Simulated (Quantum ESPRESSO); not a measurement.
# MnNbP: parallel and opposed starts

Aim: find out which collinear order of MnNbP costs least.

Method: LDA; plane waves with GBRV 1.5 LDA potentials, no spin-orbit coupling, in Quantum ESPRESSO 7.5.

Experimental background.

For NbMnP, orthorhombic Pnma (NbMnP from earlier study), “Large anomalous Hall effect and unusual domain switching in an orthorhombic antiferromagnetic material NbMnP” (2023, arxiv:2305.02028) quotes earlier work: moment (ordered moment per Mn, in the ac plane) 1.2 μB [quoted from earlier magnetic structure work; measurement temperature not stated here].

## (1) The starting structure

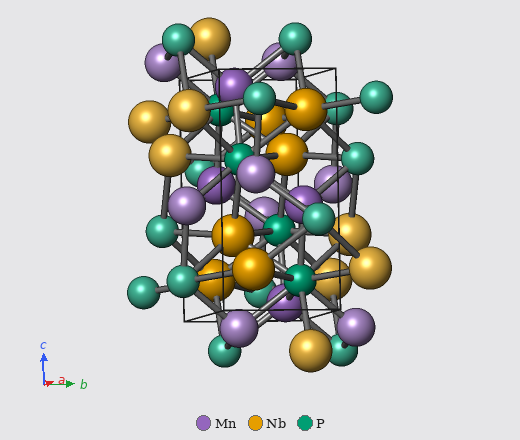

The cell as given, slightly off an axis (manganese purple, niobium orange, phosphorus teal). Some periodic images of atoms are drawn too.

Coordinates:

```cif
data_structure
_symmetry_space_group_name_H-M 'Pnma'
_symmetry_Int_Tables_number 62
_cell_length_a 6.1823
_cell_length_b 3.5573
_cell_length_c 7.2187
_cell_angle_alpha 90.000
_cell_angle_beta 90.000
_cell_angle_gamma 90.000
_cell_volume 158.76
loop_
_atom_site_label
_atom_site_type_symbol
_atom_site_symmetry_multiplicity
_atom_site_Wyckoff_symbol
_atom_site_fract_x
_atom_site_fract_y
_atom_site_fract_z
_atom_site_occupancy
Mn1 Mn 4 c 0.85815 0.75000 0.44153 1
Nb1 Nb 4 c 0.53442 0.25000 0.33136 1
P1 P 4 c 0.26908 0.25000 0.86530 1
```

The cell comes from Materials Project 2023-11-01, a database of computed structures, and need not be the stable phase.

## (2) Start 1: ferro ++++

The signs are those of the starting moments on the seeded atoms, the atoms that are given a moment.

Contents of pw.in:

```
&CONTROL
  calculation = 'scf'
  prefix = 'pwscf'
  outdir = './tmp'
  pseudo_dir = './pseudo'
  disk_io = 'nowf'
/
&SYSTEM
  ibrav = 0
  celldm(1) = 8
  nat = 12
  ntyp = 3
  ecutwfc = 40
  ecutrho = 280
  nbnd = 90
  occupations = 'smearing'
  smearing = 'fd'
  degauss = 0.00734986
  nspin = 2
  starting_magnetization(1) = 0.2333
  starting_magnetization(2) = 0
  starting_magnetization(3) = 0
/
&ELECTRONS
  conv_thr = 2.4d-08
  electron_maxstep = 150
  mixing_beta = 0.3
/
ATOMIC_SPECIES
Mn     54.9380 mn_lda_v1.5.uspp.F.UPF
Nb     92.9064 nb_lda_v1.uspp.F.UPF
P      30.9738 p_lda_v1.5.uspp.F.UPF
CELL_PARAMETERS alat
   1.4603567275342    0.0000000000000    0.0000000000000
   0.0000000000000    0.8402903428914    0.0000000000000
   0.0000000000000    0.0000000000000    1.7051707469795
ATOMIC_POSITIONS crystal
Mn      0.8581483400    0.7500000000    0.4415280000
Mn      0.1418516600    0.2500000000    0.5584720000
Mn      0.3581483400    0.7500000000    0.0584720000
Mn      0.6418516600    0.2500000000    0.9415280000
Nb      0.5344228000    0.2500000000    0.3313595600
Nb      0.4655772000    0.7500000000    0.6686404400
Nb      0.0344228000    0.2500000000    0.1686404400
Nb      0.9655772000    0.7500000000    0.8313595600
P       0.2690831900    0.2500000000    0.8653017900
P       0.7309168100    0.7500000000    0.1346982100
P       0.7690831900    0.2500000000    0.6346982100
P       0.2309168100    0.7500000000    0.3653017900
K_POINTS automatic
4 8 4 0 0 0
```

Command:

```sh
$ OMP_NUM_THREADS=1 mpirun -n 4 pw.x -nk 4 -in pw.in > pw.out
```

The program printed:

```text
Program PWSCF v.7.5 starts

     Message from routine setup:
     using ibrav=0 with symmetry is DISCOURAGED, use correct ibrav instead

     K-points division:     npool     =       4
     Subspace diagonalization in iterative solution of the eigenvalue problem:

     G-vector sticks info
     --------------------
     sticks:   dense  smooth     PW     G-vecs:    dense   smooth      PW
     Sum        1737     997    299                84733    36639    5985

     Using Slab Decomposition

     bravais-lattice index     =            0
     lattice parameter (alat)  =       8.0000  a.u.
     unit-cell volume          =    1071.3371 (a.u.)^3
     number of atoms/cell      =           12
     number of atomic types    =            3
     number of electrons       =       132.00
     number of Kohn-Sham states=           90
     kinetic-energy cutoff     =      40.0000  Ry
     charge density cutoff     =     280.0000  Ry
     scf convergence threshold =      2.4E-08
     mixing beta               =       0.3000
     number of iterations used =            8  plain     mixing
     Exchange-correlation=  SLA  PZ   NOGX NOGC
                           (   1   1   0   0   0   0   0)

     celldm(1)=   8.000000  celldm(2)=   0.000000  celldm(3)=   0.000000
     celldm(4)=   0.000000  celldm(5)=   0.000000  celldm(6)=   0.000000

     crystal axes: (cart. coord. in units of alat)
               a(1) = (   1.460357   0.000000   0.000000 )
               a(2) = (   0.000000   0.840290   0.000000 )
               a(3) = (   0.000000   0.000000   1.705171 )

     reciprocal axes: (cart. coord. in units 2 pi/alat)
               b(1) = (  0.684764  0.000000  0.000000 )
               b(2) = (  0.000000  1.190065  0.000000 )
               b(3) = (  0.000000  0.000000  0.586452 )

     PseudoPot. # 1 for Mn read from file:
     mn_lda_v1.5.uspp.F.UPF
     Pseudo is Ultrasoft + core correction, Zval = 15.0
     Generated by new atomic code, or converted to UPF format
     Using radial grid of  859 points,  6 beta functions with:
                l(1) =   0
                l(2) =   0
                l(3) =   1
                l(4) =   1
                l(5) =   2
                l(6) =   2
     Q(r) pseudized with  8 coefficients,  rinner =    0.950   0.950   0.950
                                                       0.950   0.950

     PseudoPot. # 2 for Nb read from file:
     nb_lda_v1.uspp.F.UPF
     Pseudo is Ultrasoft + core correction, Zval = 13.0
     Generated by new atomic code, or converted to UPF format
     Using radial grid of  887 points,  6 beta functions with:
                l(1) =   0
                l(2) =   0
                l(3) =   1
                l(4) =   1
                l(5) =   2
                l(6) =   2
     Q(r) pseudized with  6 coefficients,  rinner =    1.000   1.000   1.000
                                                       1.000   1.000

     PseudoPot. # 3 for P  read from file:
     p_lda_v1.5.uspp.F.UPF
     Pseudo is Ultrasoft + core correction, Zval =  5.0
     Generated by new atomic code, or converted to UPF format
     Using radial grid of  903 points,  6 beta functions with:
                l(1) =   0
                l(2) =   0
                l(3) =   1
                l(4) =   1
                l(5) =   2
                l(6) =   2
     Q(r) pseudized with  8 coefficients,  rinner =    1.300   1.300   1.300
                                                       1.300   1.300

     atomic species   valence    mass     pseudopotential
     Mn               15.00    54.93800     Mn( 1.00)
     Nb               13.00    92.90640     Nb( 1.00)
     P                 5.00    30.97380     P ( 1.00)

     Starting magnetic structure
     atomic species   magnetization
     Mn              0.233
     Nb              0.000
     P               0.000

      8 Sym. Ops., with inversion, found ( 6 have fractional translation)

   Cartesian axes

     site n.     atom                  positions (alat units)
         1        Mn     tau(   1) = (   1.2532027   0.6302178   0.7528806  )
         2        Mn     tau(   2) = (   0.2071540   0.2100726   0.9522901  )
         3        Mn     tau(   3) = (   0.5230243   0.6302178   0.0997047  )
         4        Mn     tau(   4) = (   0.9373324   0.2100726   1.6054660  )
         5        Nb     tau(   5) = (   0.7804479   0.2100726   0.5650246  )
         6        Nb     tau(   6) = (   0.6799088   0.6302178   1.1401461  )
         7        Nb     tau(   7) = (   0.0502696   0.2100726   0.2875607  )
         8        Nb     tau(   8) = (   1.4100872   0.6302178   1.4176100  )
         9        P      tau(   9) = (   0.3929574   0.2100726   1.4754873  )
        10        P      tau(  10) = (   1.0673993   0.6302178   0.2296834  )
        11        P      tau(  11) = (   1.1231358   0.2100726   1.0822688  )
        12        P      tau(  12) = (   0.3372209   0.6302178   0.6229019  )

     number of k points=    45  Fermi-Dirac smearing, width (Ry)=  0.0073
                       cart. coord. in units 2pi/alat
        k(    1) = (   0.0000000   0.0000000   0.0000000), wk =   0.0078125
        k(    2) = (   0.0000000   0.0000000   0.1466129), wk =   0.0156250
        k(    3) = (   0.0000000   0.0000000  -0.2932258), wk =   0.0078125
        k(    4) = (   0.0000000   0.1487581   0.0000000), wk =   0.0156250
        k(    5) = (   0.0000000   0.1487581   0.1466129), wk =   0.0312500
        [... 40 further k-points ...]

     Dense  grid:    84733 G-vectors     FFT dimensions: (  64,  36,  80)

     Smooth grid:    36639 G-vectors     FFT dimensions: (  48,  30,  60)

     Check: negative core charge=   -0.000031
     Generating pointlists ...
     new r_m :   0.2267 (alat units)  1.8133 (a.u.) for type    1
     new r_m :   0.2514 (alat units)  2.0109 (a.u.) for type    2
     new r_m :   0.2267 (alat units)  1.8133 (a.u.) for type    3

     Initial potential from superposition of free atoms

     starting charge     129.9905, renormalised to     132.0000
     Starting wfcs are  120 randomized atomic wfcs

     Self-consistent Calculation

     iteration #  1     ecut=    40.00 Ry     beta= 0.30
     Davidson diagonalization with overlap
     ethr =  1.00E-02,  avg # of iterations =  2.7

     total energy              =   -1379.68218007 Ry
     estimated scf accuracy    <       3.25836393 Ry

     total magnetization       =     7.19 Bohr mag/cell
     absolute magnetization    =     8.89 Bohr mag/cell

     iteration #  2     ecut=    40.00 Ry     beta= 0.30
     Davidson diagonalization with overlap
     ethr =  2.47E-03,  avg # of iterations =  2.0

     total energy              =   -1379.59800370 Ry
     estimated scf accuracy    <       3.34624671 Ry

     total magnetization       =     7.34 Bohr mag/cell
     absolute magnetization    =     8.83 Bohr mag/cell

     iteration #  3     ecut=    40.00 Ry     beta= 0.30
     Davidson diagonalization with overlap
     ethr =  2.47E-03,  avg # of iterations =  2.0

     total energy              =   -1380.00573427 Ry
     estimated scf accuracy    <       1.95580999 Ry

     total magnetization       =     6.74 Bohr mag/cell
     absolute magnetization    =     8.45 Bohr mag/cell

     [... further iterations left out ...]

     iteration # 12     ecut=    40.00 Ry     beta= 0.30
     Davidson diagonalization with overlap
     ethr =  7.31E-08,  avg # of iterations =  3.1

     total energy              =   -1380.20036687 Ry
     estimated scf accuracy    <       0.00000899 Ry

     total magnetization       =     4.03 Bohr mag/cell
     absolute magnetization    =     4.79 Bohr mag/cell

     iteration # 13     ecut=    40.00 Ry     beta= 0.30
     Davidson diagonalization with overlap
     ethr =  6.81E-09,  avg # of iterations =  4.7

     total energy              =   -1380.20036975 Ry
     estimated scf accuracy    <       0.00000252 Ry

     total magnetization       =     4.03 Bohr mag/cell
     absolute magnetization    =     4.78 Bohr mag/cell

     iteration # 14     ecut=    40.00 Ry     beta= 0.30
     Davidson diagonalization with overlap
     ethr =  1.91E-09,  avg # of iterations =  2.1

     total energy              =   -1380.20037041 Ry
     estimated scf accuracy    <       0.00000069 Ry

     total magnetization       =     4.03 Bohr mag/cell
     absolute magnetization    =     4.77 Bohr mag/cell

     iteration # 15     ecut=    40.00 Ry     beta= 0.30
     Davidson diagonalization with overlap
     ethr =  5.24E-10,  avg # of iterations =  1.9

     Magnetic moment per site  (integrated on atomic sphere of radius R)
     atom   1 (R=0.227)  charge= 13.0745  magn=  1.0043
     atom   2 (R=0.227)  charge= 13.0745  magn=  1.0043
     atom   3 (R=0.227)  charge= 13.0745  magn=  1.0043
     atom   4 (R=0.227)  charge= 13.0745  magn=  1.0043
     atom   5 (R=0.251)  charge= 10.1352  magn= -0.0394
     atom   6 (R=0.251)  charge= 10.1352  magn= -0.0394
     atom   7 (R=0.251)  charge= 10.1352  magn= -0.0394
     atom   8 (R=0.251)  charge= 10.1352  magn= -0.0394
     atom   9 (R=0.227)  charge=  2.9136  magn= -0.0142
     atom  10 (R=0.227)  charge=  2.9136  magn= -0.0142
     atom  11 (R=0.227)  charge=  2.9136  magn= -0.0142
     atom  12 (R=0.227)  charge=  2.9136  magn= -0.0142

     End of self-consistent calculation

     [... lines left out ...]
     the Fermi energy is    18.0301 ev

!    total energy              =   -1380.20037051 Ry
     estimated scf accuracy    <       0.00000002 Ry
     smearing contrib. (-TS)   =      -0.02551672 Ry
     internal energy E=F+TS    =   -1380.17485379 Ry

     The total energy is F=E-TS. E is the sum of the following terms:
     one-electron contribution =    -480.71712432 Ry
     hartree contribution      =     317.84937995 Ry
     xc contribution           =    -203.11933868 Ry
     ewald contribution        =   -1014.18777073 Ry

     total magnetization       =     4.03 Bohr mag/cell
     absolute magnetization    =     4.77 Bohr mag/cell

     convergence has been achieved in  15 iterations

=------------------------------------------------------------------------------=
   JOB DONE.
=------------------------------------------------------------------------------=
```

It took 3 min on 4 MPI ranks of AMD EPYC 9R14 (Zen 4), shared host; peak memory 1.3 GiB.

Spin moment in the atom's sphere by atom:

```tsv
atom	spin moment in the atom's sphere (μB)
Mn1	1.00
Mn2	1.00
Mn3	1.00
Mn4	1.00
Nb5	-0.04
Nb6	-0.04
Nb7	-0.04
Nb8	-0.04
P9	-0.01
P10	-0.01
P11	-0.01
P12	-0.01
```

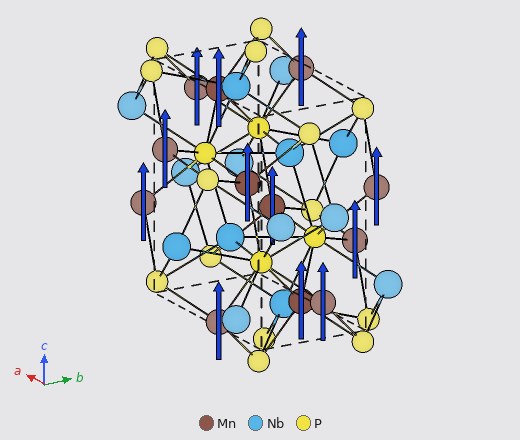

Spin moment in the atom's sphere as arrows, the longest 1.00 μB. Up and down stand for the sign. Arrows give size and sign along the axis of quantisation, drawn up and down the page. Some periodic images of atoms are drawn too.

This step gave:

```yaml
smearing_term_ts: 0.3472 eV
magnetization: 4.029 μB
absolute_magnetization: 4.772 μB
final_state: ferromagnetic
```

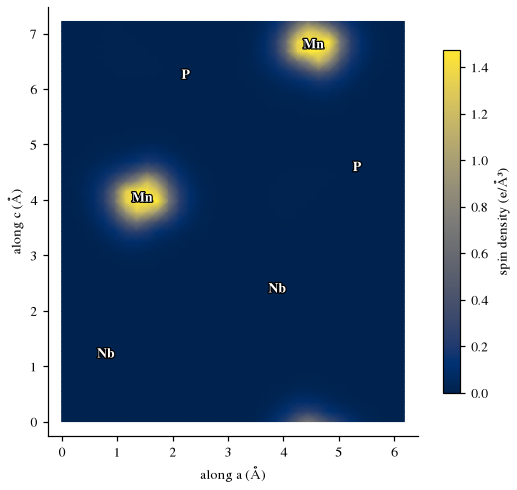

Spin density in the ac plane at fractional y = 0.250, with atoms of Mn and Nb and P within 0.2 Å of it. The map starts off the cell's origin, so that atoms lie inside it.

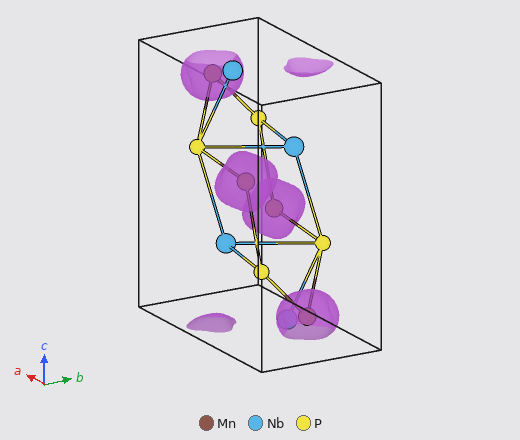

Surface of spin density = 0.12 e/Å³, which holds about 70 % of the integral of its size.

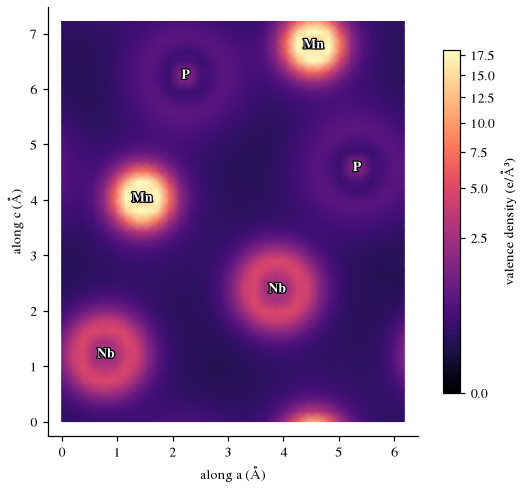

Valence density in the ac plane at fractional y = 0.250, with atoms of Mn and Nb and P within 0.2 Å of it. It is the smooth field of the valence electrons, not physical close to the nuclei. The map starts off the cell's origin, so that atoms lie inside it. The colour scale is stretched toward low values.

(Part 1 of 2 ends here.)

[Logs and program files are shortened in this print: banners, set-up blocks, solver, clock and traceback lines can be left out without a mark of their own.]

[Logs are printed without paths, hosts, clocks, repeated set-up lines and the standing remarks that a program may print on its own settings, such as how far it seeks lower states.]

[Hosts, paths, dates, database ids (printed as entryN), source tags and the programs' standing remarks are cut or masked in the printed files.]

[Where a cell is said to come from a database of computed structures, the database is the Materials Project.]
